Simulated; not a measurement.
# C2H5NSi: a short trajectory

What does C2H5NSi do in its first 30 fs with a Langevin thermostat, with the temperature set to 1000 K?

Computed with an electronic-structure code, Gaussian basis. Level: revPBE/def2-SVP.

## (1) The relaxed structure

The structure was relaxed beforehand with PBE0-D4 in a triple-zeta def2 set.

9 atoms, charge 0, spin multiplicity 1.

Atoms are counted from 1 here; the program's logs count them from 0.

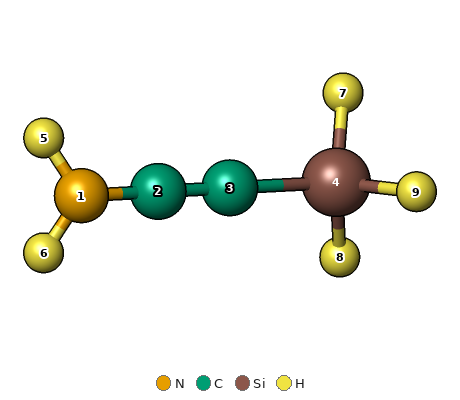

The structure; nitrogen amber, carbon teal, silicon brown, hydrogen yellow; atoms are numbered from 1 in the order of the file.

## (2) The run

The input, in.yaml:

```yaml
crystal:
  periodic: [false, false, false]
  atoms:
    - {symbol: N, position_ang: [0.046603, 2.300287, -0.793109]}
    - {symbol: C, position_ang: [0.023744, 1.039465, -0.356470]}
    - {symbol: C, position_ang: [-0.017904, -0.089515, 0.084301]}
    - {symbol: Si, position_ang: [-0.075892, -1.771459, 0.737025]}
    - {symbol: H, position_ang: [0.957363, 2.721901, -0.890540]}
    - {symbol: H, position_ang: [-0.580754, 2.521217, -1.550956]}
    - {symbol: H, position_ang: [1.304106, -2.311318, 0.850058]}
    - {symbol: H, position_ang: [-0.859378, -2.641109, -0.178789]}
    - {symbol: H, position_ang: [-0.709286, -1.815668, 2.081280]}
basis:
  gaussian: {orbitals: def2-SVP}
hamiltonian: {xc: {name: revPBE}}
md: {timestep: 1 fs, n_steps: 30, ensemble: nvt_langevin, temperature: 1000, initial_velocities: maxwell_boltzmann, friction: 0.01, seed: 281}
```

On the command line:

```sh
$ dft run in.yaml --threads 2 --pin off --events-out ev --progress --plain --max-ram 4352MiB
```

Output:

```text
Functional definition: revPBE
  name "revPBE"
  cite "Zhang & Yang, Phys. Rev. Lett. 80, 890 (1998) doi:10.1103/PhysRevLett.80.890"
  cite "Perdew, Burke & Ernzerhof, Phys. Rev. Lett. 77, 3865 (1996) doi:10.1103/PhysRevLett.77.3865"
  parameter kappa = 1.245
  parameter beta = 0.06672455060314922
  exchange = pbe_x(kappa = kappa, mu = beta*pi^2/3)
  correlation = pbe_c(beta = beta)
974 factors; their error is unknown
mean field evaluation 1: about -11505.7141 eV, gradient 5.6e1 eV
mean field evaluation 2: about -11498.5627 eV, gradient 7.5e1 eV
mean field evaluation 4: about -11513.2571 eV, gradient 8.4e0 eV
mean field evaluation 8: about -11513.4280 eV, gradient 2.5e-1 eV
mean field evaluation 16: about -11513.3710 eV, gradient 4.1e-4 eV
mean field -11513.37102807 eV, -423.1085812384 hartree, gradient 1.2e-5 eV, S^2 0.000000; 0 other end points of the search recorded, 0 dependent functions left out
the calculation of the forces begins
reference -11513.37107176 eV, -423.1085828439 hartree; 19, 19 occupied and 66, 66 virtual orbitals, 974 factors
md step     0: t =     0.00 fs  T =   888.9 K  F+E_penalty+E_count = -11513.37102807 eV  E_kin = 1.034080 eV  (28 SCF iters)
these checks for a lower state are left out or cut short: starts, cluster_reference, orbital_swaps, neighbouring_geometries, increment
974 factors; their error is unknown
mean field -11513.27722948 eV, -423.1051342040 hartree, gradient 1.5e-5 eV, S^2 0.000000; 0 other end points of the search recorded, 0 dependent functions left out
the calculation of the forces begins
reference -11513.27727303 eV, -423.1051358043 hartree; 19, 19 occupied and 66, 66 virtual orbitals, 974 factors
md step     1: t =     1.00 fs  T =   779.1 K  F+E_penalty+E_count = -11513.27722948 eV  E_kin = 0.906385 eV  (29 SCF iters)
these checks for a lower state are left out or cut short: starts, cluster_reference, orbital_swaps, neighbouring_geometries, increment
974 factors; their error is unknown
mean field evaluation 32: about -11513.1362 eV, gradient 1.4e-5 eV
mean field -11513.13616393 eV, -423.0999501405 hartree, gradient 1.4e-5 eV, S^2 0.000000; 0 other end points of the search recorded, 0 dependent functions left out
the calculation of the forces begins
reference -11513.13620784 eV, -423.0999517541 hartree; 19, 19 occupied and 66, 66 virtual orbitals, 974 factors
md step     2: t =     2.00 fs  T =   684.4 K  F+E_penalty+E_count = -11513.13616393 eV  E_kin = 0.796144 eV  (30 SCF iters)
[... from here on, the SCF cycles and remarks between the steps are left out ...]
md step     3: t =     3.00 fs  T =   743.1 K  F+E_penalty+E_count = -11513.08598977 eV  E_kin = 0.864498 eV  (28 SCF iters)
md step     4: t =     4.00 fs  T =   663.7 K  F+E_penalty+E_count = -11513.09800783 eV  E_kin = 0.772082 eV  (29 SCF iters)
md step     5: t =     5.00 fs  T =   662.8 K  F+E_penalty+E_count = -11513.09094417 eV  E_kin = 0.771058 eV  (29 SCF iters)
md step     6: t =     6.00 fs  T =   643.5 K  F+E_penalty+E_count = -11513.04316070 eV  E_kin = 0.748556 eV  (30 SCF iters)
md step     7: t =     7.00 fs  T =   627.8 K  F+E_penalty+E_count = -11513.01896821 eV  E_kin = 0.730362 eV  (30 SCF iters)
md step     8: t =     8.00 fs  T =   628.5 K  F+E_penalty+E_count = -11513.02874110 eV  E_kin = 0.731128 eV  (30 SCF iters)
md step     9: t =     9.00 fs  T =   617.3 K  F+E_penalty+E_count = -11513.01134577 eV  E_kin = 0.718098 eV  (30 SCF iters)
md step    10: t =    10.00 fs  T =   490.4 K  F+E_penalty+E_count = -11512.93773977 eV  E_kin = 0.570486 eV  (30 SCF iters)
md step    11: t =    11.00 fs  T =   413.6 K  F+E_penalty+E_count = -11512.87983341 eV  E_kin = 0.481156 eV  (30 SCF iters)
md step    12: t =    12.00 fs  T =   460.3 K  F+E_penalty+E_count = -11512.91358462 eV  E_kin = 0.535522 eV  (29 SCF iters)
md step    13: t =    13.00 fs  T =   509.4 K  F+E_penalty+E_count = -11512.99440955 eV  E_kin = 0.592611 eV  (31 SCF iters)
md step    14: t =    14.00 fs  T =   583.3 K  F+E_penalty+E_count = -11513.06473226 eV  E_kin = 0.678595 eV  (31 SCF iters)
md step    15: t =    15.00 fs  T =   683.6 K  F+E_penalty+E_count = -11513.09568904 eV  E_kin = 0.795303 eV  (30 SCF iters)
md step    16: t =    16.00 fs  T =   688.2 K  F+E_penalty+E_count = -11513.07970867 eV  E_kin = 0.800625 eV  (31 SCF iters)
md step    17: t =    17.00 fs  T =   662.6 K  F+E_penalty+E_count = -11513.04409495 eV  E_kin = 0.770831 eV  (31 SCF iters)
md step    18: t =    18.00 fs  T =   653.2 K  F+E_penalty+E_count = -11513.01173686 eV  E_kin = 0.759884 eV  (26 SCF iters)
md step    19: t =    19.00 fs  T =   585.5 K  F+E_penalty+E_count = -11512.99967318 eV  E_kin = 0.681127 eV  (30 SCF iters)
md step    20: t =    20.00 fs  T =   592.9 K  F+E_penalty+E_count = -11513.02785720 eV  E_kin = 0.689723 eV  (32 SCF iters)
md step    21: t =    21.00 fs  T =   598.6 K  F+E_penalty+E_count = -11513.07331688 eV  E_kin = 0.696318 eV  (31 SCF iters)
md step    22: t =    22.00 fs  T =   669.4 K  F+E_penalty+E_count = -11513.15302789 eV  E_kin = 0.778759 eV  (30 SCF iters)
md step    23: t =    23.00 fs  T =   691.4 K  F+E_penalty+E_count = -11513.20844464 eV  E_kin = 0.804379 eV  (30 SCF iters)
md step    24: t =    24.00 fs  T =   649.1 K  F+E_penalty+E_count = -11513.15303563 eV  E_kin = 0.755163 eV  (30 SCF iters)
md step    25: t =    25.00 fs  T =   578.3 K  F+E_penalty+E_count = -11513.00581849 eV  E_kin = 0.672734 eV  (30 SCF iters)
md step    26: t =    26.00 fs  T =   448.7 K  F+E_penalty+E_count = -11512.85872509 eV  E_kin = 0.521973 eV  (31 SCF iters)
md step    27: t =    27.00 fs  T =   417.2 K  F+E_penalty+E_count = -11512.79998453 eV  E_kin = 0.485348 eV  (31 SCF iters)
md step    28: t =    28.00 fs  T =   473.4 K  F+E_penalty+E_count = -11512.85631034 eV  E_kin = 0.550768 eV  (31 SCF iters)
md step    29: t =    29.00 fs  T =   581.9 K  F+E_penalty+E_count = -11512.99751569 eV  E_kin = 0.676939 eV  (29 SCF iters)
these checks for a lower state are left out or cut short: starts, cluster_reference, orbital_swaps, neighbouring_geometries, increment
974 factors; their error is unknown
mean field -11513.11831039 eV, -423.0992940349 hartree, gradient 1.9e-5 eV, S^2 0.000000; 0 other end points of the search recorded, 0 dependent functions left out
the calculation of the forces begins
reference -11513.11835434 eV, -423.0992956500 hartree; 19, 19 occupied and 66, 66 virtual orbitals, 974 factors
974 factors; their error is unknown
mean field evaluation 256: about -11513.1182 eV, gradient 2.0e-1 eV
mean field -11513.11831039 eV, -423.0992940349 hartree, gradient 2.0e-5 eV, S^2 0.000000; 1 other end points of the search recorded, 0 dependent functions left out
the calculation of the forces begins
reference -11513.11835434 eV, -423.0992956500 hartree; 19, 19 occupied and 66, 66 virtual orbitals, 974 factors
md step    30: t =    30.00 fs  T =   707.8 K  F+E_penalty+E_count = -11513.11831039 eV  E_kin = 0.823434 eV  (26 SCF iters)
Total energy: -11513.11835434 eV, -423.0992956500 hartree
Atom 0 at    -0.015911     2.418332    -0.571259 Å, force     0.144247    -1.415200     0.989509 eV/Å
Atom 1 at     0.071793     1.057925    -0.283322 Å, force    -0.046081     3.784544    -1.338122 eV/Å
Atom 2 at    -0.005386    -0.150538    -0.146478 Å, force    -0.154598    -2.158139     0.673460 eV/Å
Atom 3 at    -0.112956    -1.832600     0.600654 Å, force    -0.289924     0.819571     0.943331 eV/Å
Atom 4 at     0.817642     2.951081    -0.776313 Å, force     1.149721    -0.117219     0.476240 eV/Å
Atom 5 at    -0.596378     2.657909    -1.350874 Å, force    -1.258110    -0.225074    -0.774794 eV/Å
Atom 6 at     0.785192    -2.757658    -0.095670 Å, force     0.671057    -0.446837    -0.101430 eV/Å
Atom 7 at    -1.461361    -2.479307     0.456916 Å, force    -0.183157     0.181111     0.016887 eV/Å
Atom 8 at     0.177867    -1.620638     2.127975 Å, force    -0.033154    -0.422756    -0.885083 eV/Å
Dipole moment:     0.085867     0.444577    -0.313448 e Å
```

It took 35 s on 2 threads of Arm Neoverse V1, shared host.

## (3) Frames and traces

Every 2 steps, with energies from the start:

| time (fs) | T (K) | potential (meV) | Si4–H9 (Å) |
| --- | --- | --- | --- |
| 0.0 | 889 | 0.0 | 1.487 |
| 2.0 | 684 | 234.9 | 1.390 |
| 4.0 | 664 | 273.0 | 1.410 |
| 6.0 | 643 | 327.9 | 1.523 |
| 8.0 | 628 | 342.3 | 1.629 |
| 10.0 | 490 | 433.3 | 1.689 |
| 12.0 | 460 | 457.4 | 1.669 |
| 14.0 | 583 | 306.3 | 1.590 |
| 16.0 | 688 | 291.3 | 1.475 |
| 18.0 | 653 | 359.3 | 1.394 |
| 20.0 | 593 | 343.2 | 1.409 |
| 22.0 | 669 | 218.0 | 1.495 |
| 24.0 | 649 | 218.0 | 1.600 |
| 26.0 | 449 | 512.3 | 1.665 |
| 28.0 | 473 | 514.7 | 1.655 |
| 30.0 | 708 | 252.7 | 1.569 |

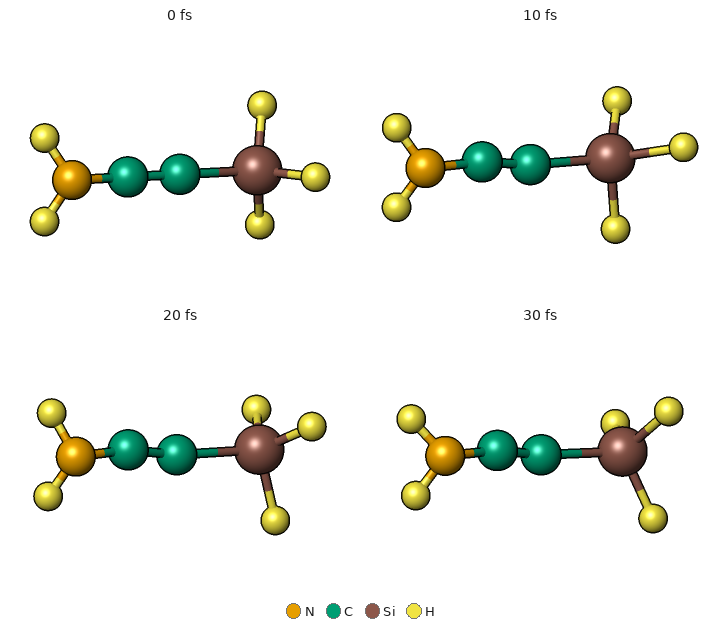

Four frames; sticks are those of the first frame.

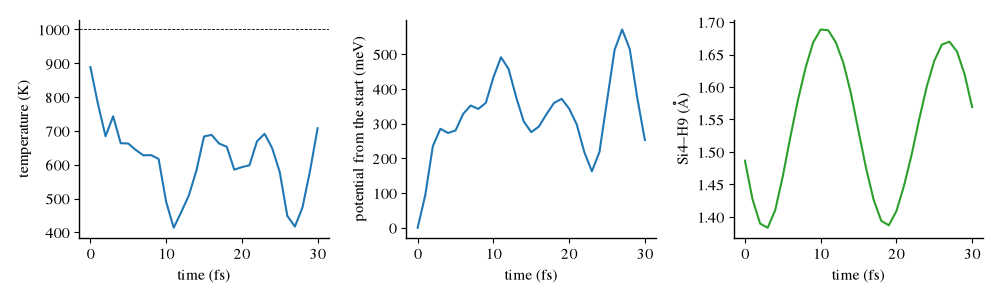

Temperature (the set value dashed), potential energy and the bond that swings most.

Positions (Å) and forces (eV/Å) at 30.0 fs:

```xyz
9

N    -0.016    2.418   -0.571    0.144   -1.415    0.990
C     0.072    1.058   -0.283   -0.046    3.785   -1.338
C    -0.005   -0.151   -0.146   -0.155   -2.158    0.673
Si   -0.113   -1.833    0.601   -0.290    0.820    0.943
H     0.818    2.951   -0.776    1.150   -0.117    0.476
H    -0.596    2.658   -1.351   -1.258   -0.225   -0.775
H     0.785   -2.758   -0.096    0.671   -0.447   -0.101
H    -1.461   -2.479    0.457   -0.183    0.181    0.017
H     0.178   -1.621    2.128   -0.033   -0.423   -0.885
```

## (4) Outcome

| quantity | value |
| --- | --- |
| length | 30 steps of 1.0 fs |
| temperature, first and last frame | 889, 708 K |
| temperature, second half | mean 605 K, from 417 to 708 K |
| swing of the potential | 571 meV |
| range of Si4–H9 | 1.383 to 1.689 Å |

The temperature starts at 889 K and ranges from 414 to 889 K; in so small a system it swings widely. The first value differs from the one set because the log counts other degrees of freedom than the draw of velocities did. Si4–H9 swings most, by 0.31 Å; no bond breaks. A run of 30 fs gives no averages.
